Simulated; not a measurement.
Geometry relaxation of Al9In8Sb15 (charge −1) (part 1 of 4)

System: Al9In8Sb15 (defect cell, 32 atoms in the cell, total charge −1).
Method: DFT PBE, scalar-relativistic, plane waves, PAW, spin-polarised.

The structure derives from a Materials Project entry. It belongs to a series of runs on one base structure; here: Al on a Sb site (g), charge -1, atoms relaxed at the host's cell.

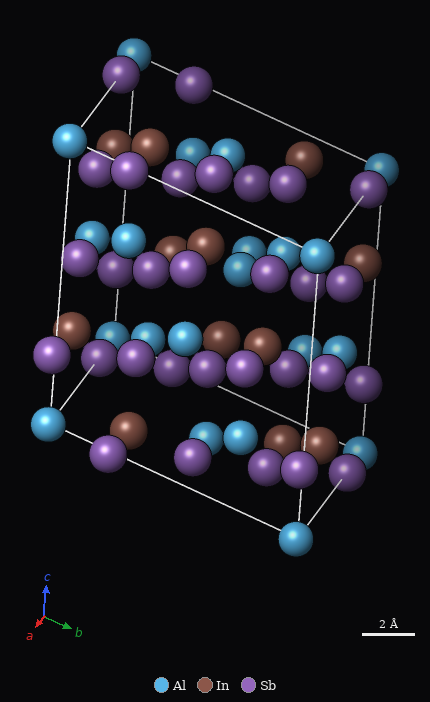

**Figure 1.** The starting structure (spheres-only view of the cell of the calculation, seen slightly off an axis). An atom can appear more than once, as a periodic image.

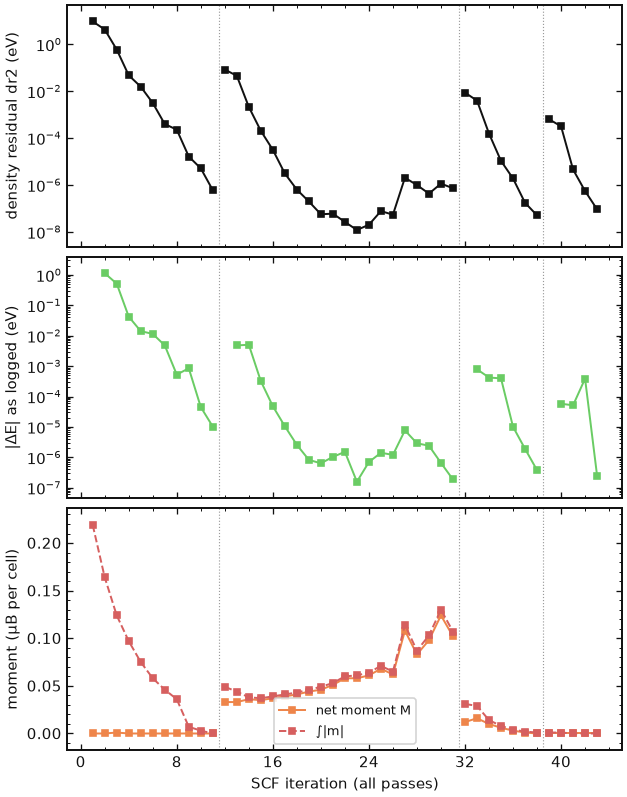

**Figure 2.** Convergence of the self-consistent field: density residual dr2, size of the energy change and magnetic moment against the SCF iteration. The dotted lines part the SCF passes of the relaxation: geometry steps, rejected trials and re-solves on a re-selected basis. The passes take 11, 20, 7 and 5 iterations. The net moment starts and ends at 0.0 μB per cell, and ∫|m| falls to zero.

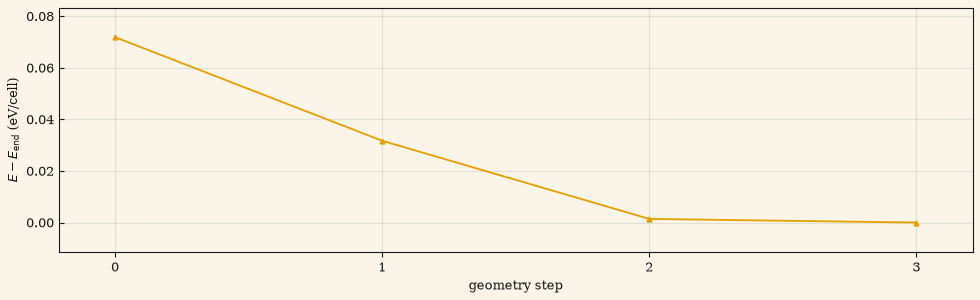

**Figure 3.** Progress of the relaxation, step by step (the first geometry is step 0 here and step 1 in the log).

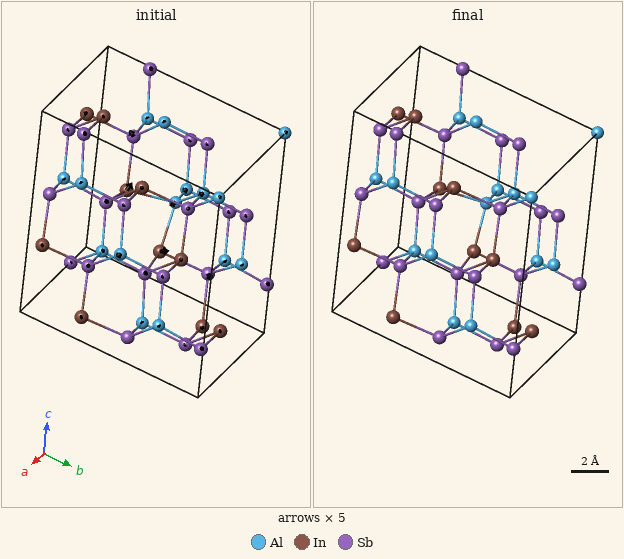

**Figure 4.** Before (left) and after (right) the relaxation, at one scale (ball-and-stick view of the cell of the calculation, seen slightly off an axis). The black arrows give the displacements, magnified 5 times. The energy falls by 71.9 meV per cell of the calculation in 3 geometry steps. The largest force component goes from 0.36 to 0.013 eV/Å. The largest moves, 0.11 Å, are those of In9 and In11. By element the largest moves are In 0.11 Å, Sb 0.09 Å, Al 0.08 Å. The cell stays as it was. Among the contacts that change: In11–Al17 2.842 → 2.745 Å, In12–Sb20 2.920 → 2.889 Å, In11–Sb19 2.982 → 2.958 Å, Al3–Sb28 2.730 → 2.746 Å. Among the angles that change: In9–Al17–In11 86.2° → 92.8°, Al17–In9–Sb20 96.7° → 102.1°, Sb25–In9–Sb32 105.6° → 103.3°. (Atoms are counted from 1 in the order of the input.)

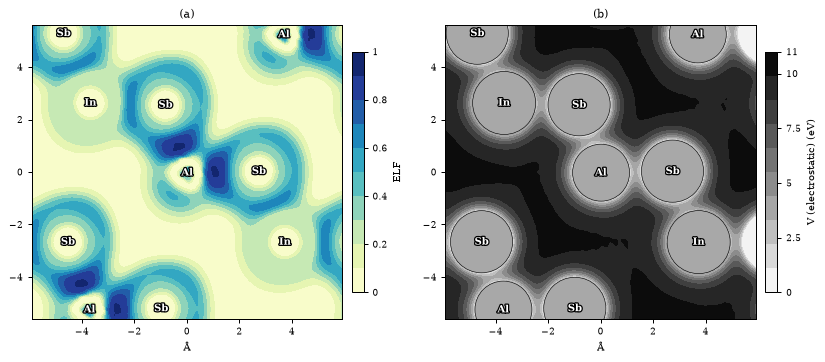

**Figure 5.** (a) electron localisation function; (b) electrostatic potential energy of an electron on the (010) plane of the calculation cell. Grey discs, where drawn, cover atomic cores. Atoms in the plane: Al, In and Sb. Al–Sb (2.72 Å): the ELF is about 0.85 at the midpoint (no localised pair between them). In–Sb (2.85 Å): the ELF peaks at about 0.65 between the atoms. Al–Sb (2.72 Å): the ELF is about 0.85 at the midpoint. In–Sb (2.86 Å): the ELF peaks at about 0.65 between the atoms. Outside the cores the potential energy rises away from the atoms and is highest about 2.8 Å from the nearest atoms; outside the discs it spans about 10 eV, and its zero is arbitrary. Core electrons are frozen (PAW), so the fields are smoothed inside the atomic spheres.

The input and output of the run follow.

### Input
```yaml
crystal:
  lattice:
    - [0.0, 9.0766373438, 6.4307108723]
    - [9.0766373438, 0.0, -6.4307108723]
    - [-9.0766373438, 0.0, -6.4307108723]
  atoms:
    - { symbol: Al, position: [0.0020263672, 0.2536733909, 0.7489433456] }
    - { symbol: Al, position: [0.4979736328, 0.9969169784, 0.5016470238] }
    - { symbol: Al, position: [0.0020538096, 0.5028580049, 0.5028580049], spin: 0.2 }
    - { symbol: Al, position: [-0.0024399728, -0.0066111232, 0.9933888768] }
    - { symbol: Al, position: [0.4979461904, 0.7508041953, 0.7508041953], spin: 0.2 }
    - { symbol: Al, position: [0.5024399728, 0.2458288496, 0.2458288496] }
    - { symbol: Al, position: [0.0020263672, 0.7489433456, 0.2536733909] }
    - { symbol: Al, position: [0.4979736328, 0.5016470238, 0.9969169784] }
    - { symbol: In, position: [0.25, 0.261687714, 0.4756372785], spin: 0.2 }
    - { symbol: In, position: [0.7545054178, 0.0031322925, 0.2541161094] }
    - { symbol: In, position: [0.25, 0.4756372785, 0.261687714], spin: 0.2 }
    - { symbol: In, position: [0.25, 0.0047593635, 0.7456789622] }
    - { symbol: In, position: [0.7454945822, 0.7496106915, 0.4986268747] }
    - { symbol: In, position: [0.7545054178, 0.2541161094, 0.0031322925] }
    - { symbol: In, position: [0.25, 0.7456789622, 0.0047593635] }
    - { symbol: In, position: [0.7454945822, 0.4986268747, 0.7496106915] }
    - { symbol: Al, position: [0.25, 0.5299764429, 0.5299764429], spin: 0.2 }
    - { symbol: Sb, position: [0.7539953214, 0.2602045858, 0.2602045858] }
    - { symbol: Sb, position: [0.25, 0.7455192431, 0.267203712] }
    - { symbol: Sb, position: [0.25, 0.267203712, 0.7455192431] }
    - { symbol: Sb, position: [0.75, 0.0108992267, 0.5108992267] }
    - { symbol: Sb, position: [0.75, 0.5108992267, 0.0108992267] }
    - { symbol: Sb, position: [0.25, 0.0058424894, 0.0058424894] }
    - { symbol: Sb, position: [0.7460046786, 0.7562092644, 0.7562092644] }
    - { symbol: Sb, position: [-0.0003382348, 0.9873487806, 0.2360683097] }
    - { symbol: Sb, position: [0.503301799, 0.7461582416, 0.9963561609] }
    - { symbol: Sb, position: [-0.0003382348, 0.2360683097, 0.9873487806] }
    - { symbol: Sb, position: [-0.003301799, 0.7430543619, 0.4928564426] }
    - { symbol: Sb, position: [0.5003382348, 0.4864065445, 0.2376870154] }
    - { symbol: Sb, position: [0.503301799, 0.9963561609, 0.7461582416] }
    - { symbol: Sb, position: [-0.003301799, 0.4928564426, 0.7430543619] }
    - { symbol: Sb, position: [0.5003382348, 0.2376870154, 0.4864065445] }
  host:
    lattice:
      - [4.5383186719, 0.0, 0.0]
      - [0.0, 4.5383186719, 0.0]
      - [0.0, 0.0, 6.4307108723]
    atoms:
      - { symbol: Al, position: [0.0, 0.0, 0.0] }
      - { symbol: In, position: [0.5, 0.5, 0.5] }
      - { symbol: Sb, position: [0.0, 0.5, 0.2323865337] }
      - { symbol: Sb, position: [0.5, 0.0, 0.7676134663] }
total_charge: -1
basis:
  ecutwfc: 420
  xc_grid: 2
kpoints:
  mp_grid: { grid: [2, 2, 2], shift: [0.5, 0.5, 0.5] }
hamiltonian:
  xc: pbe
scf:
  occupations: { method: gaussian, width: 0.02 }
output:
  forces: true
  stress: false
  eigenvalues: true
  populations: true
  charged_corrections:
    defect_position: [0.25, 0.50880673, 0.50880673]
    epsilon: [[18.0148, 0.0, 0.0], [0.0, 18.0148, 0.0], [0.0, 0.0, 16.9512]]
  write_density: true
  write_potential: true
  elf: true
  volumetric_format: npy
magnetization:
  spin_polarized: true
relax:
  adjacent_minimum: "off"
  f_tol: 0.025
  max_steps: 45
```

Run as:
```bash
dft run input.yaml --threads 4 --pin off --max-ram 10240MiB --backend cpu --events-out ev --progress --plain --runs-dir out
```

### The program's output
```
Engine: dft, x86_64-unknown-linux-gnu
Pseudopotentials: kind: paw
Pseudopotential: Al, paw, valence charge 3, recommended cutoff 420 eV (normal), Al.paw
Pseudopotential: In, paw, valence charge 13, recommended cutoff 420 eV (normal), In.paw
Pseudopotential: Sb, paw, valence charge 15, recommended cutoff 420 eV (normal), Sb.paw
Functional definition: PBE
  parameter kappa = 0.804
  parameter beta = 0.06672455060314922
  exchange = pbe_x(kappa = kappa, mu = beta*pi^2/3)
  correlation = pbe_c(beta = beta)
Crystal: 32 atoms, lattice volume = 1059.593 Å³
Basis set: ecut = 420 eV, 20833 PW (Γ), exchange–correlation on 150×150×150 points (8 copies of the dense FFT grid, shifted against one another)
Bands: 215, of which v1, the nominal top of the filled ones, is band 179 counted from 1 (178 counted from 0)
Symmetry: 4 space group operations
Space group: Fmm2 (ITA 42), of the structure as read, at distance tolerance 1.0e-4 Å
Magnetic group: BNS 42.219 (UNI 317), of the structure as read, at distance tolerance 1.0e-4 Å
k-points: 3 of 8 (time reversal used)
Non-local potential: Al, projectors of the file, l = 0: 2, l = 1: 2, l = 2: 1
Non-local potential: In, projectors of the file, l = 0: 2, l = 1: 2, l = 2: 2, l = 3: 2
Non-local potential: Sb, projectors of the file, l = 0: 2, l = 1: 2, l = 2: 2, l = 3: 2
PAW form: soft (Blöchl's): semilocal exchange-correlation on the pseudo side does not see the compensation charge
PAW one-centre angular grid: Al, 110 points (default); XC on 64 Gauss nodes
PAW one-centre angular grid: In, 590 points (default); XC on 64 Gauss nodes
PAW one-centre angular grid: Sb, 590 points (default); XC on 64 Gauss nodes
Initial density: superposition of atomic densities (chi_scale 0.1, normalization cell)
Starting moments: Σ|m| = 1 μB on 5 of 32 sites
Initial wavefunctions: pseudopotential atomic-orbital guess
Functional: x = pbe(κ = 0.804, μ = 0.2195149727645171), c = pbe(β = 0.06672455060314922)
iter 1 solved again at ethr=2.64e-3 eV; its pass at ethr=3.10e-3 eV (dr2=9.41e0 eV) is discarded
SCF iter   1: F=—  HF=-146885.502897 eV  |F-HF|=—  |Δ(HF+E_count)|=         —  Δρ=1.26e-2 (↑1.26e-2 ↓1.24e-2)  dr2=9.42e0  dr2_m=5.30e-2  M=0.000 μB ∫|m|=0.219 μB  β_m=0.30  ethr=2.64e-3  ⟨swp⟩=2.0  Hψ=6636  notcnv=0
preconditioner: auto → Resta (q_TF=auto, 2.276 Å⁻¹)  ε∞=3.4  [insulator: Δε(μ)=0.104 eV  Ē_g=10.579 eV  σ=0.020 eV  W_gap=1.00  n_scr=200 (ndim 8)  ℏωp=16.4 eV  f_vac=0.000  D(μ)=0.02/eV (n_scr^D=0)  ε∞_Penn≈3.4]
spin=Collinear: Resta preconditioning applied to the charge; magnetization (m = ρ↑ − ρ↓) channel mixes plain (no charge-response kernel on spin).
SCF iter   2: F=—  HF=-146884.359703 eV  |F-HF|=—  |Δ(HF+E_count)|=    1.14e0  Δρ=9.22e-3 (↑9.22e-3 ↓9.16e-3)  dr2=4.27e0  dr2_m=2.67e-2  M=0.000 μB ∫|m|=0.164 μB  β_m=0.30  ethr=2.64e-3  ⟨swp⟩=3.2  Hψ=1526  notcnv=0
SCF iter   3: F=—  HF=-146883.843549 eV  |F-HF|=—  |Δ(HF+E_count)|=   5.16e-1  Δρ=3.76e-3 (↑3.43e-3 ↓3.76e-3)  dr2=5.94e-1  dr2_m=1.35e-2  M=0.001 μB ∫|m|=0.124 μB  β_m=0.30  ethr=1.20e-3  ⟨swp⟩=3.0  Hψ=2176  notcnv=0  defer=184
SCF iter   4: F=—  HF=-146883.801196 eV  |F-HF|=—  |Δ(HF+E_count)|=   4.24e-2  Δρ=1.23e-3 (↑1.14e-3 ↓1.23e-3)  dr2=4.74e-2  dr2_m=6.80e-3  M=0.000 μB ∫|m|=0.097 μB  β_m=0.30  ethr=1.66e-4  ⟨swp⟩=3.3  Hψ=1795  notcnv=0  defer=184
SCF iter   5: F=—  HF=-146883.815247 eV  |F-HF|=—  |Δ(HF+E_count)|=   1.41e-2  Δρ=8.06e-4 (↑8.04e-4 ↓8.06e-4)  dr2=1.55e-2  dr2_m=3.46e-3  M=0.000 μB ∫|m|=0.075 μB  β_m=0.30  ethr=1.33e-5  ⟨swp⟩=2.0  Hψ=1309  notcnv=0  defer=184
SCF iter   6: F=—  HF=-146883.826780 eV  |F-HF|=—  |Δ(HF+E_count)|=   1.15e-2  Δρ=5.16e-4 (↑5.16e-4 ↓4.64e-4)  dr2=3.13e-3  dr2_m=1.77e-3  M=0.000 μB ∫|m|=0.058 μB  β_m=0.30  ethr=4.33e-6  ⟨swp⟩=2.0  Hψ=1616  notcnv=0  defer=184
SCF iter   7: F=—  HF=-146883.831578 eV  |F-HF|=—  |Δ(HF+E_count)|=   4.80e-3  Δρ=3.30e-4 (↑3.12e-4 ↓3.30e-4)  dr2=3.96e-4  dr2_m=9.08e-4  M=0.000 μB ∫|m|=0.046 μB  β_m=0.30  ethr=8.77e-7  ⟨swp⟩=2.0  Hψ=1576  notcnv=0  defer=184
Mixer restart at iter 7: flushing history
spin-set hold released at iteration 7 (site moments contracting): the magnetisation degrees of freedom join the quasi-Newton model from the next iteration; the mixer history was flushed
SCF iter   8: F=—  HF=-146883.832103 eV  |F-HF|=—  |Δ(HF+E_count)|=   5.25e-4  Δρ=2.36e-4 (↑2.25e-4 ↓2.36e-4)  dr2=2.28e-4  dr2_m=4.68e-4  M=0.000 μB ∫|m|=0.036 μB  β_m=0.65  ethr=1.11e-7  ⟨swp⟩=2.0  Hψ=1359  notcnv=0  defer=184
SCF iter   9: F=—  HF=-146883.832952 eV  |F-HF|=—  |Δ(HF+E_count)|=   8.49e-4  Δρ=2.15e-5 (↑2.15e-5 ↓1.98e-5)  dr2=1.63e-5  dr2_m=2.24e-6  M=0.000 μB ∫|m|=0.007 μB  β_m=0.79  ethr=6.37e-8  ⟨swp⟩=2.0  Hψ=1516  notcnv=0  defer=184
SCF iter  10: F=—  HF=-146883.832997 eV  |F-HF|=—  |Δ(HF+E_count)|=   4.49e-5  Δρ=9.13e-6 (↑8.64e-6 ↓9.13e-6)  dr2=5.10e-6  dr2_m=2.98e-7  M=0.000 μB ∫|m|=0.003 μB  β_m=0.90  ethr=4.38e-9  ⟨swp⟩=18.8  Hψ=11966  notcnv=0
SCF iter  11: F=-146883.833007 eV  HF=-146883.833007 eV  |F-HF|=1.14e-7  |Δ(HF+E_count)|=   1.02e-5  Δρ=2.34e-6 (↑1.90e-6 ↓2.34e-6)  dr2=5.97e-7  dr2_m=5.16e-9  M=-0.000 μB ∫|m|=0.000 μB  ethr=1.43e-9  ⟨swp⟩=12.2  Hψ=9117  notcnv=0
WARN: the starting moments were not kept: the SCF closed with an absolute magnetisation of 2.0e-4 μB, where they sum to 1 μB in size (5 sites). That is at most 0.1 of that sum. Measured as dr2_m measures the in/out step, that magnetisation stands 3.5e-10 eV from none, at or under the dr2_threshold of 1.6e-5 eV: it is no larger than a step whose dr2_m would equal this threshold. The system may hold no moment; this SCF shows only that its start led to no more than that. To try another start: raise the starting moments (crystal.atoms[].spin, magnetization.per_species, magnetization.initial_magnetization, or on a non-collinear deck that types none of these the spinor_matrix: blocks that start its atoms; where the total moment is fixed, keep their sum and leave initial_magnetization as it is; typed ones take the place of any that the run laid by itself, positive ones on a crystal's lanthanoids without a Hubbard term where scf.initial_density.shell_occupations: [] is typed) or, if the notice of its spin-set hold's release reads "site moments contracting" or "site moments show no strong build", lengthen the hold (scf.mixing.spin_hold: { on: { confirm: 4 } }). Each may lead to a state that holds a moment. A second SCF, from the converged charge density, with the starting moments and any scf.initial_density.shell_occupations laid on it anew, would have followed, and was not run: the deck does not ask for one (magnetization.retry_lost_moments is false, the default). To let it run, set magnetization.retry_lost_moments: true and run the deck again, where that key's refused combinations let it; where memory then withholds it, that run's warning says so.
SCF 1 converged in 11 iterations: F = -146883.833007 eV  dr2 = 5.97e-7
  greatest PAW one-centre occupation: 0.995 electrons in one spin orbital (limit 2), on the Sb atom at site 19 (counted from 0), in its partial waves of l = 2
relax step   1: F+E_penalty+E_count = -146883.83300677 eV  Δ(F+E_penalty+E_count) = +0.000e0 eV  max|allowed force component| = 3.609e-1 eV/Å  Δτ_max = 0.0000 Å  (11 SCF iters, dr2 threshold 1.56e-5 eV, accepted)
Initial density: handed on by an earlier stage of this run
Starting moments: Σ|m| = 1 μB on 5 of 32 sites; this step starts from the density that it was given
Initial wavefunctions: those handed on with the density
iter 1 solved again at ethr=2.29e-5 eV; its pass at ethr=3.10e-3 eV (dr2=8.18e-2 eV) is discarded
```

A run of the PBE relaxation behind this (32 atoms in its input) took 8.8 min of wall time on 4 threads of Intel Xeon Platinum 8488C (Sapphire Rapids), with a peak memory of 4.4 GiB. The machine was shared with other jobs. The program was a development build.
